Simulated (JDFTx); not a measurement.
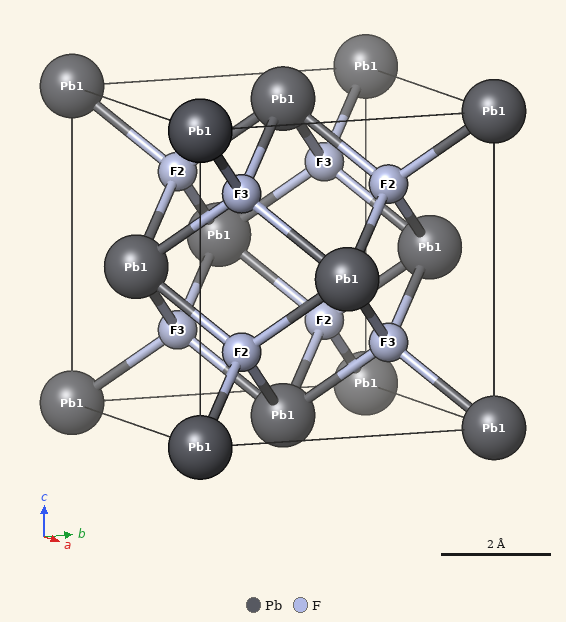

Figure 1. The structure as given in the input (ball-and-stick view of the cell 4 times as large as that of the calculation, set on its symmetry axes, seen slightly off an axis; atoms are numbered from 1 in the order of the input). Near neighbours in the crystal (not all of them lie inside the picture): Pb has 8 F at 2.57 Å; F has 4 Pb at 2.57 Å.

## Band-structure run, with input and output: PbF₂

System: PbF₂ (Fm-3m, 3 atoms in the cell).
Method: Kohn-Sham DFT of a periodic cell, PBEsol, PseudoDojo-SR-PBEsol-0.4.1-standard, no spin polarisation (JDFTx 1.7.0 (patched build)).

The structure derives from an entry of the Crystallography Open Database.

### The input
```
lattice \
    0.0000000000     5.6005057265     5.6005057265 \
    5.6005057265     0.0000000000     5.6005057265 \
    5.6005057265     5.6005057265     0.0000000000
coords-type Lattice
ion Pb     0.0000000000     0.0000000000     0.0000000000 1
ion F      0.7500000000     0.7500000000     0.7500000000 1
ion F      0.2500000000     0.2500000000     0.2500000000 1

ion-species pseudo/Pb.upf
ion-species pseudo/F.upf
elec-cutoff 42 336
elec-ex-corr gga-PBEsol
elec-smearing Fermi 0.0018374661
elec-n-bands 21
electronic-minimize nIterations 30 energyDiffThreshold 1e-06
davidson-band-ratio 1.3
forces-output-coords Cartesian
include path.kpoints
symmetries none
fix-electron-density run.$VAR

dump-name bands.$VAR
dump End Ecomponents EigStats BandEigs Kpoints Forces
```

### File path.kpoints
```
kpoint +0.0000000000 +0.0000000000 +0.0000000000 0.020000000000
kpoint +0.0714285714 +0.0000000000 +0.0714285714 0.020000000000
kpoint +0.1428571429 +0.0000000000 +0.1428571429 0.020000000000
kpoint +0.2142857143 +0.0000000000 +0.2142857143 0.020000000000
kpoint +0.2857142857 +0.0000000000 +0.2857142857 0.020000000000
kpoint +0.3571428571 +0.0000000000 +0.3571428571 0.020000000000
kpoint +0.4285714286 +0.0000000000 +0.4285714286 0.020000000000
kpoint +0.5000000000 +0.0000000000 +0.5000000000 0.020000000000
kpoint +0.5000000000 +0.0833333333 +0.5833333333 0.020000000000
kpoint +0.5000000000 +0.1666666667 +0.6666666667 0.020000000000
kpoint +0.5000000000 +0.2500000000 +0.7500000000 0.020000000000
kpoint +0.4375000000 +0.3125000000 +0.7500000000 0.020000000000
kpoint +0.3750000000 +0.3750000000 +0.7500000000 0.020000000000
kpoint +0.3281250000 +0.3281250000 +0.6562500000 0.020000000000
kpoint +0.2812500000 +0.2812500000 +0.5625000000 0.020000000000
kpoint +0.2343750000 +0.2343750000 +0.4687500000 0.020000000000
kpoint +0.1875000000 +0.1875000000 +0.3750000000 0.020000000000
kpoint +0.1406250000 +0.1406250000 +0.2812500000 0.020000000000
kpoint +0.0937500000 +0.0937500000 +0.1875000000 0.020000000000
kpoint +0.0468750000 +0.0468750000 +0.0937500000 0.020000000000
kpoint +0.0000000000 +0.0000000000 +0.0000000000 0.020000000000
kpoint +0.0833333333 +0.0833333333 +0.0833333333 0.020000000000
kpoint +0.1666666667 +0.1666666667 +0.1666666667 0.020000000000
kpoint +0.2500000000 +0.2500000000 +0.2500000000 0.020000000000
kpoint +0.3333333333 +0.3333333333 +0.3333333333 0.020000000000
kpoint +0.4166666667 +0.4166666667 +0.4166666667 0.020000000000
kpoint +0.5000000000 +0.5000000000 +0.5000000000 0.020000000000
kpoint +0.5250000000 +0.4500000000 +0.5250000000 0.020000000000
kpoint +0.5500000000 +0.4000000000 +0.5500000000 0.020000000000
kpoint +0.5750000000 +0.3500000000 +0.5750000000 0.020000000000
kpoint +0.6000000000 +0.3000000000 +0.6000000000 0.020000000000
kpoint +0.6250000000 +0.2500000000 +0.6250000000 0.020000000000
kpoint +0.5625000000 +0.2500000000 +0.6875000000 0.020000000000
kpoint +0.5000000000 +0.2500000000 +0.7500000000 0.020000000000
kpoint +0.5000000000 +0.2916666667 +0.7083333333 0.020000000000
kpoint +0.5000000000 +0.3333333333 +0.6666666667 0.020000000000
kpoint +0.5000000000 +0.3750000000 +0.6250000000 0.020000000000
kpoint +0.5000000000 +0.4166666667 +0.5833333333 0.020000000000
kpoint +0.5000000000 +0.4583333333 +0.5416666667 0.020000000000
kpoint +0.5000000000 +0.5000000000 +0.5000000000 0.020000000000
kpoint +0.4791666667 +0.4791666667 +0.5416666667 0.020000000000
kpoint +0.4583333333 +0.4583333333 +0.5833333333 0.020000000000
kpoint +0.4375000000 +0.4375000000 +0.6250000000 0.020000000000
kpoint +0.4166666667 +0.4166666667 +0.6666666667 0.020000000000
kpoint +0.3958333333 +0.3958333333 +0.7083333333 0.020000000000
kpoint +0.3750000000 +0.3750000000 +0.7500000000 0.020000000000
kpoint +0.6250000000 +0.2500000000 +0.6250000000 0.020000000000
kpoint +0.5833333333 +0.1666666667 +0.5833333333 0.020000000000
kpoint +0.5416666667 +0.0833333333 +0.5416666667 0.020000000000
kpoint +0.5000000000 +0.0000000000 +0.5000000000 0.020000000000
```

Launched with:
```bash
jdftx -c 1 -i bands.in -o bands.out
```

### The program's output
```
*************** JDFTx 1.7.0 (patched build) ***************

Input parsed successfully to the following command list (including defaults):
[... the input with its defaults ...]

---------- Initializing the Grid ----------
R =
[            0      5.60051      5.60051  ]
[      5.60051            0      5.60051  ]
[      5.60051      5.60051            0  ]
unit cell volume = 351.327
G =
[  -0.560948   0.560948   0.560948  ]
[   0.560948  -0.560948   0.560948  ]
[   0.560948   0.560948  -0.560948  ]
Minimum fftbox size, Smin = [  68  68  68  ]
Chosen fftbox size, S = [  70  70  70  ]

---------- Initializing tighter grid for wavefunction operations ----------
R =
[            0      5.60051      5.60051  ]
[      5.60051            0      5.60051  ]
[      5.60051      5.60051            0  ]
unit cell volume = 351.327
G =
[  -0.560948   0.560948   0.560948  ]
[   0.560948  -0.560948   0.560948  ]
[   0.560948   0.560948  -0.560948  ]
Minimum fftbox size, Smin = [  48  48  48  ]
Chosen fftbox size, S = [  48  48  48  ]

---------- Exchange Correlation functional ----------
Initalized PBEsol GGA exchange.
Initalized PBEsol GGA correlation.

---------- Setting up pseudopotentials ----------
Width of ionic core gaussian charges (only for fluid interactions / plotting) set to 0

Reading pseudopotential file 'pseudo/Pb.upf':
  'Pb' pseudopotential, 'PBESOL' functional
  Generated using ONCVPSP code by D. R. Hamann
  14 valence electrons, 3 orbitals, 6 projectors, 1001 radial grid points, with lMax = 2
    5D    l: 2   occupation: 10.0   eigenvalue: -0.777665
    6S    l: 0   occupation:  2.0   eigenvalue: -0.444510
    6P    l: 1   occupation:  2.0   eigenvalue: -0.129233
  Core radius for overlap checks: 2.30 bohrs.

Reading pseudopotential file 'pseudo/F.upf':
  'F' pseudopotential, 'PBESOL' functional
  Generated using ONCVPSP code by D. R. Hamann
  7 valence electrons, 2 orbitals, 5 projectors, 832 radial grid points, with lMax = 2
    2S    l: 0   occupation:  2.0   eigenvalue: -1.092210
    2P    l: 1   occupation:  5.0   eigenvalue: -0.406148
  Core radius for overlap checks: 1.56 bohrs.

Initialized 2 species with 3 total atoms.

Folded 50 k-points by 1x1x1 to 50 k-points.

---------- Setting up k-points, bands, fillings ----------
No reducable k-points.
Computing the number of bands and number of electrons
Calculating initial fillings.
nElectrons:  28.000000   nBands: 21   nStates: 50

----- Setting up reduced wavefunction bases (one per k-point) -----
average nbasis = 4563.820 , ideal nbasis = 4567.512

---------- Setting up ewald sum ----------
Optimum gaussian width for ewald sums = 2.377438 bohr.
Real space sum over 1331 unit cells with max indices [  5  5  5  ]
Reciprocal space sum over 3375 terms with max indices [  7  7  7  ]

---------- Allocating electronic variables ----------
Reading n from file 'run.n' ... done
Initializing wave functions:  linear combination of atomic orbitals
Note: number of bands (21) exceeds available atomic orbitals (17)

----------- Band structure minimization -------------
Minimization will be done independently for each quantum number.

---- Minimization of quantum number:     0  [ +0.0000000 +0.0000000 +0.0000000 ]  0.040000000 ----
BandDavidson: Iter:   0  Eband: +0.119819782046161
BandDavidson: Iter:   1  Eband: +0.090544154434064  dEband: -2.927563e-02
BandDavidson: Iter:   2  Eband: +0.085225718127059  dEband: -5.318436e-03
BandDavidson: Iter:   3  Eband: +0.081722577632407  dEband: -3.503140e-03
[... 670 lines of inner loops ...]
BandDavidson: Iter:  11  Eband: +0.079643968727333  dEband: -1.066565e-06
BandDavidson: Iter:  12  Eband: +0.079643555928282  dEband: -4.127991e-07
BandDavidson: Converged (dEband<1.000000e-06)
	FillingsUpdate:  mu: +0.298843960  nElectrons: 28.000000

Dumping 'bands.eigStats' ...
	eMin: -0.580472 at state 0 ( [ +0.000000 +0.000000 +0.000000 ] spin 0 )
	HOMO: +0.188429 at state 33 ( [ +0.500000 +0.250000 -0.250000 ] spin 0 )
	mu  : +0.298844
	LUMO: +0.347085 at state 49 ( [ +0.500000 +0.000000 +0.500000 ] spin 0 )
	eMax: +0.830003 at state 5 ( [ +0.357143 +0.000000 +0.357143 ] spin 0 )
	HOMO-LUMO gap: +0.158656
	Optical gap  : +0.164225 at state 49 ( [ +0.500000 +0.000000 +0.500000 ] spin 0 )
Done!
```

### Key numbers

- outcome: converged
- space group (tolerance 0.01 Å): Fm-3m (225)
- electrons treated: 28
- gap on the band path: 4.32 eV
- hardware: 1 thread of Arm Neoverse V1, 24 GiB of memory available, shared host
- wall time: 62 s
- peak memory: 0.16 GiB

Spin–orbit coupling is left out, which matters for Pb.
